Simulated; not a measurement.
**Where W_Ga puts its levels in the gap of GaN (F-43m)**

Charge states of W_Ga in GaN (F-43m), set against the band edges. Model: a cell of 54 host atoms with 1 Ga taken out and 1 W put in.

Calculated with an electronic-structure code; place-levels on r2SCAN runs: charge-transition levels and formation energies with image-charge correction and potential alignment at the atomic sites; PAW set soft_1.

**1. The structure**

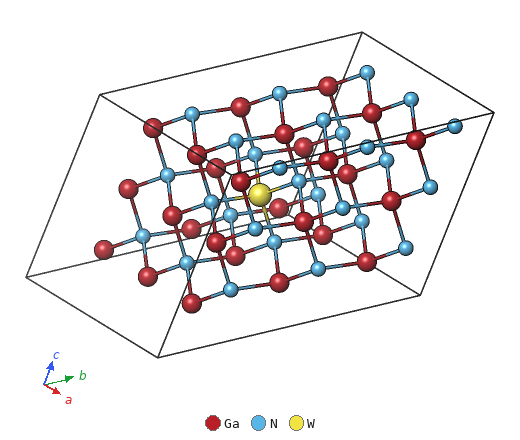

Start, viewed slightly off an axis; gallium red, nitrogen blue, tungsten yellow.

The cell holds 54 atoms: 26 Ga, 27 N and 1 W. Its edges and angles: a = 9.542 Å, b = 9.542 Å, c = 9.542 Å, α = 60.0°, β = 60.0°, γ = 60.0°. It derives from GaN (space group F-43m). Nearest the centre at fractional (0.333, 0.667, 0.667): W35 at 0.00 Å, N30 at 1.95 Å, N18 at 1.95 Å, N34 at 1.95 Å, N36 at 1.95 Å, Ga33 at 3.18 Å, Ga17 at 3.18 Å, Ga29 at 3.18 Å.

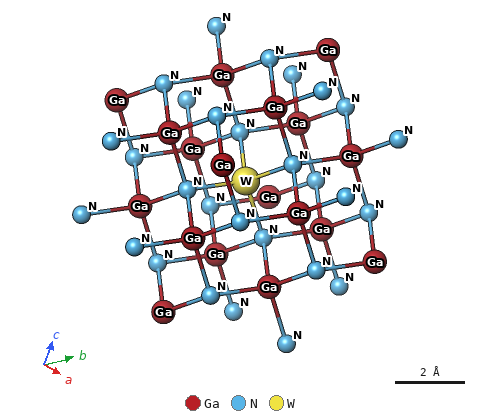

The atoms within 5 Å of the centre.

As a file:

```xyz
54
Lattice="0.0000 6.7473 6.7473 6.7473 0.0000 6.7473 6.7473 6.7473 0.0000" Properties=species:S:1:pos:R:3 pbc="T T T"
Ga    0.0000    0.0000    0.0000
N     1.1245    1.1245    1.1245
Ga    2.2491    2.2491    0.0000
N     3.3736    3.3736    1.1245
Ga    4.4982    4.4982    0.0000
N     5.6227    5.6227    1.1245
Ga    2.2491    0.0000    2.2491
N     3.3736    1.1245    3.3736
Ga    4.4982    2.2491    2.2491
N     5.6227    3.3736    3.3736
Ga    6.7473    4.4982    2.2491
N     7.8718    5.6227    3.3736
Ga    4.4982    0.0000    4.4982
N     5.6227    1.1245    5.6227
Ga    6.7473    2.2491    4.4982
N     7.8718    3.3736    5.6227
Ga    8.9964    4.4982    4.4982
N    10.1209    5.6227    5.6227
Ga    0.0000    2.2491    2.2491
N     1.1245    3.3736    3.3736
Ga    2.2491    4.4982    2.2491
N     3.3736    5.6227    3.3736
Ga    4.4982    6.7473    2.2491
N     5.6227    7.8718    3.3736
Ga    2.2491    2.2491    4.4982
N     3.3736    3.3736    5.6227
Ga    4.4982    4.4982    4.4982
N     5.6227    5.6227    5.6227
Ga    6.7473    6.7473    4.4982
N     7.8718    7.8718    5.6227
Ga    4.4982    2.2491    6.7473
N     5.6227    3.3736    7.8718
Ga    6.7473    4.4982    6.7473
N     7.8718    5.6227    7.8718
W     8.9964    6.7473    6.7473
N    10.1209    7.8718    7.8718
Ga    0.0000    4.4982    4.4982
N     1.1245    5.6227    5.6227
Ga    2.2491    6.7473    4.4982
N     3.3736    7.8718    5.6227
Ga    4.4982    8.9964    4.4982
N     5.6227   10.1209    5.6227
Ga    2.2491    4.4982    6.7473
N     3.3736    5.6227    7.8718
Ga    4.4982    6.7473    6.7473
N     5.6227    7.8718    7.8718
Ga    6.7473    8.9964    6.7473
N     7.8718   10.1209    7.8718
Ga    4.4982    4.4982    8.9964
N     5.6227    5.6227   10.1209
Ga    6.7473    6.7473    8.9964
N     7.8718    7.8718   10.1209
Ga    8.9964    8.9964    8.9964
N    10.1209   10.1209   10.1209
```

Known beforehand: the electronic dielectric constant, 6.00, and the static one, 10.56, computed on the host (DFPT, PBEsol, on the r2SCAN cell), and a cell off the functional's own equilibrium shifts the ionic part.

The cell's shortest repeat is 9.5 Å.

**2. What was run first**

A transition level is the Fermi level at which two charge states cost the same, so each charge needs its own total energy, at its own relaxed structure.

Each atom starts 0.05 Å or so off its site in a random direction: a symmetric start keeps its symmetry, and would miss off-centre moves and Jahn–Teller distortions. Forces are taken on a 2×2×2 shifted mesh. The cell holds 1 electron more than the neutral one, with a uniform background that keeps it neutral on the whole.

The sampling was tested on the host first: at the k-points planned (1x1x1 shifted 0.25 0.25 0.25) its energy lies 0.067 eV an atom from the dense-mesh value, so the final energies take a denser sampling.

One of the inputs; charge, spin and start change from state to state.

Input file qm1.relax/input.yaml:

```yaml
crystal:
  lattice:
    - [0.0, 6.74729083, 6.74729083]
    - [6.74729083, 0.0, 6.74729083]
    - [6.74729083, 6.74729083, 0.0]
  atoms:
    - { symbol: Ga, position: [0.0, 0.0, 0.0] }
    - { symbol: "N", position: [0.08333333, 0.08333333, 0.08333333] }
    - { symbol: Ga, position: [0.0, 0.0, 0.33333333] }
    - { symbol: "N", position: [0.08333333, 0.08333333, 0.41666667] }
    - { symbol: Ga, position: [0.0, 0.0, 0.66666667] }
    - { symbol: "N", position: [0.08333333, 0.08333333, 0.75] }
    - { symbol: Ga, position: [0.0, 0.33333333, 0.0] }
    - { symbol: "N", position: [0.08333333, 0.41666667, 0.08333333] }
    - { symbol: Ga, position: [0.0, 0.33333333, 0.33333333] }
    - { symbol: "N", position: [0.08333333, 0.41666667, 0.41666667] }
    - { symbol: Ga, position: [0.0, 0.33333333, 0.66666667] }
    - { symbol: "N", position: [0.08333333, 0.41666667, 0.75] }
    - { symbol: Ga, position: [0.0, 0.66666667, 0.0] }
    - { symbol: "N", position: [0.08333333, 0.75, 0.08333333] }
    - { symbol: Ga, position: [0.0, 0.66666667, 0.33333333] }
    - { symbol: "N", position: [0.08333333, 0.75, 0.41666667] }
    - { symbol: Ga, position: [0.0, 0.66666667, 0.66666667] }
    - { symbol: "N", position: [0.08333333, 0.75, 0.75] }
    - { symbol: Ga, position: [0.33333333, 0.0, 0.0] }
    - { symbol: "N", position: [0.41666667, 0.08333333, 0.08333333] }
    - { symbol: Ga, position: [0.33333333, 0.0, 0.33333333] }
    - { symbol: "N", position: [0.41666667, 0.08333333, 0.41666667] }
    - { symbol: Ga, position: [0.33333333, 0.0, 0.66666667] }
    - { symbol: "N", position: [0.41666667, 0.08333333, 0.75] }
    - { symbol: Ga, position: [0.33333333, 0.33333333, 0.0] }
    - { symbol: "N", position: [0.41666667, 0.41666667, 0.08333333] }
    - { symbol: Ga, position: [0.33333333, 0.33333333, 0.33333333] }
    - { symbol: "N", position: [0.41666667, 0.41666667, 0.41666667] }
    - { symbol: Ga, position: [0.33333333, 0.33333333, 0.66666667] }
    - { symbol: "N", position: [0.41666667, 0.41666667, 0.75] }
    - { symbol: Ga, position: [0.33333333, 0.66666667, 0.0] }
    - { symbol: "N", position: [0.41666667, 0.75, 0.08333333] }
    - { symbol: Ga, position: [0.33333333, 0.66666667, 0.33333333] }
    - { symbol: "N", position: [0.41666667, 0.75, 0.41666667] }
    - { symbol: W, position: [0.33333333, 0.66666667, 0.66666667] }
    - { symbol: "N", position: [0.41666667, 0.75, 0.75] }
    - { symbol: Ga, position: [0.66666667, 0.0, 0.0] }
    - { symbol: "N", position: [0.75, 0.08333333, 0.08333333] }
    - { symbol: Ga, position: [0.66666667, 0.0, 0.33333333] }
    - { symbol: "N", position: [0.75, 0.08333333, 0.41666667] }
    - { symbol: Ga, position: [0.66666667, 0.0, 0.66666667] }
    - { symbol: "N", position: [0.75, 0.08333333, 0.75] }
    - { symbol: Ga, position: [0.66666667, 0.33333333, 0.0] }
    - { symbol: "N", position: [0.75, 0.41666667, 0.08333333] }
    - { symbol: Ga, position: [0.66666667, 0.33333333, 0.33333333] }
    - { symbol: "N", position: [0.75, 0.41666667, 0.41666667] }
    - { symbol: Ga, position: [0.66666667, 0.33333333, 0.66666667] }
    - { symbol: "N", position: [0.75, 0.41666667, 0.75] }
    - { symbol: Ga, position: [0.66666667, 0.66666667, 0.0] }
    - { symbol: "N", position: [0.75, 0.75, 0.08333333] }
    - { symbol: Ga, position: [0.66666667, 0.66666667, 0.33333333] }
    - { symbol: "N", position: [0.75, 0.75, 0.41666667] }
    - { symbol: Ga, position: [0.66666667, 0.66666667, 0.66666667] }
    - { symbol: "N", position: [0.75, 0.75, 0.75] }
  host:
    repeats: [3, 3, 3]
    atoms:
      - { symbol: Ga, position: [0.0, 0.0, 0.0] }
      - { symbol: "N", position: [0.25, 0.25, 0.25] }
total_charge: -1
basis:
  ecutwfc: 500
  xc_grid: 2
hamiltonian:
  xc: r2scan
  pseudopotentials: { kind: paw, paw: { folder: soft_1 } }
kpoints:
  mp_grid: { grid: [2, 2, 2], shift: [0.5, 0.5, 0.5] }
scf:
  occupations: { method: fixed }
  max_iter: 100
output:
  forces: true
  charged_corrections:
    epsilon: 6.0
    static_epsilon: 10.56
    defect_position: [0.333333, 0.666667, 0.666667]
relax:
  f_tol: 0.02
  max_steps: 80
  random_displacement: { amplitude: 0.05, seed: 3648 }
checkpoint:
  write: "../qm1.relax.run"
  compress: false
  write_wavefunctions: true
  write_every: 100000
```

Started as:

```bash
$ dft run input.yaml --threads 4 --pin off --max-ram 15073MiB --backend cpu --events-out ev --progress --plain --runs-dir out
```

The run of this state that the levels use, under r2SCAN:

Input file qm1.point/input.yaml:

```yaml
crystal:
  checkpoint: "../qm1.relax.run"
  host: checkpoint
total_charge: -1
basis:
  ecutwfc: 500
  xc_grid: 2
hamiltonian:
  xc: r2scan
  pseudopotentials: { kind: paw, paw: { folder: soft_1 } }
kpoints:
  mp_grid: { grid: [2, 2, 2], shift: [0.5, 0.5, 0.5] }
scf:
  occupations: { method: fermi_dirac, width: 0.01 }
  max_iter: 100
output:
  forces: true
  eigenvalues: true
  charged_corrections:
    epsilon: 6.0
    static_epsilon: 10.56
    defect_position: [0.333333, 0.666667, 0.666667]
  eigenstates: { localisation: true }
  populations: true
  band_densities: [{ bands: [v1, v1] }, { bands: [c1, c1] }]
  write_density: true
  write_potential: true
  volumetric_format: npy
  elf: true
checkpoint:
  read: "../qm1.relax.run"
  write: "../qm1.point.run"
  compress: false
  write_wavefunctions: false
  write_every: 100000
```

Relaxations under r2SCAN at a 2×2×2 shifted mesh; times on 4 threads of Arm Neoverse V2, shared host:

| charge | moment (μB) | occupations | outcome | steps | largest displacement against the far atoms (Å) | time |
| --- | --- | --- | --- | --- | --- | --- |
| −1 | 0 | fixed | converged | 14 | 0.45 | 13 min |
| −1 | 4 | fixed | converged | 6 | 0.23 | 15 min |
| −1 | 2 | fixed | converged | 10 | 0.41 | 25 min |
| 0 | 1 | fixed | converged | 11 | 0.19 | 24 min |
| 0 | 3 | fixed | converged | 5 | 0.08 | 14 min |
| +1 | 0 | fixed | not converged | 2 | - | 8.5 min |
| +1 | 0 | fermi-dirac | converged | 5 | 0.05 | 6.1 min |
| +1 | 2 | fixed | converged | 4 | 0.04 | 11 min |
| +2 | 1 | fixed | converged | 13 | 0.08 | 43 min |

Single points under r2SCAN at a 2×2×2 shifted mesh; times on 4 threads of Arm Neoverse V2, shared host:

| charge | moment (μB) | occupations | outcome | time |
| --- | --- | --- | --- | --- |
| −1 | 0 | fermi-dirac | converged | 48 s |
| −1 | 4 | fermi-dirac | converged | 1.8 min |
| −1 | 2 | fermi-dirac | converged | 1.7 min |
| 0 | 1 | fermi-dirac | converged | 1.8 min |
| 0 | 3 | fermi-dirac | converged | 94 s |
| +1 | 0 | fermi-dirac | converged | 41 s |
| +1 | 2 | fermi-dirac | converged | 93 s |
| +2 | 1 | fermi-dirac | converged | 1.8 min |

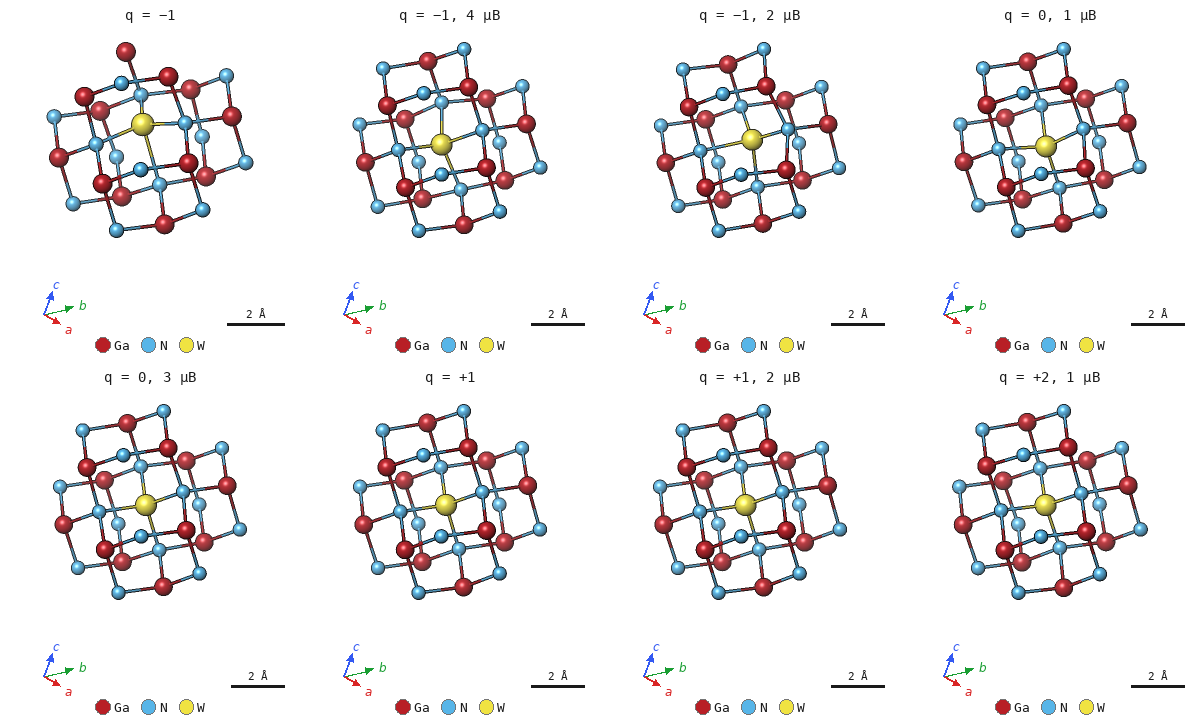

The structures near the centre after relaxation with r2SCAN, by charge.

Distances (Å) from W35 to the nearest atoms after relaxation with r2SCAN:

| charge | moment (μB) | 1. | 2. | 3. | 4. | 5. | 6. |
| --- | --- | --- | --- | --- | --- | --- | --- |
| −1 | 0 | N 1.83 | N 2.05 | N 2.06 | N 2.36 | Ga 2.66 | Ga 2.95 |
| −1 | 4 | N 2.02 | N 2.02 | N 2.03 | N 2.20 | Ga 2.98 | Ga 2.98 |
| −1 | 2 | N 1.88 | N 2.13 | N 2.13 | N 2.18 | Ga 2.85 | Ga 2.97 |
| 0 | 1 | N 1.99 | N 1.99 | N 1.99 | N 2.14 | Ga 3.02 | Ga 3.02 |
| 0 | 3 | N 2.00 | N 2.02 | N 2.02 | N 2.02 | Ga 3.18 | Ga 3.19 |
| +1 | 0 | N 1.96 | N 1.97 | N 1.97 | N 1.97 | Ga 3.21 | Ga 3.21 |
| +1 | 2 | N 1.98 | N 1.99 | N 1.99 | N 1.99 | Ga 3.22 | Ga 3.22 |
| +2 | 1 | N 1.93 | N 1.93 | N 1.93 | N 1.93 | Ga 3.23 | Ga 3.23 |

[end of part 1 of 2]

[Logs are printed without paths, hosts, clocks, repeated set-up lines and the standing remarks that a program may print on its own settings, such as how far it seeks lower states.]

[Hosts, paths, dates, database ids (printed as entryN), source tags and the programs' standing remarks are cut or masked in the printed files.]

[Where a table of states has a column of steps, it counts the stored structures, which are thinned; the runs took as many ionic steps or more.]

[A defect's name tells the site on which it was built; relaxed atoms can leave that site.]

[For some hosts the program warned that the k-mesh of the response run may be too coarse for force constants and the static dielectric constant; such warnings are not shown here.]
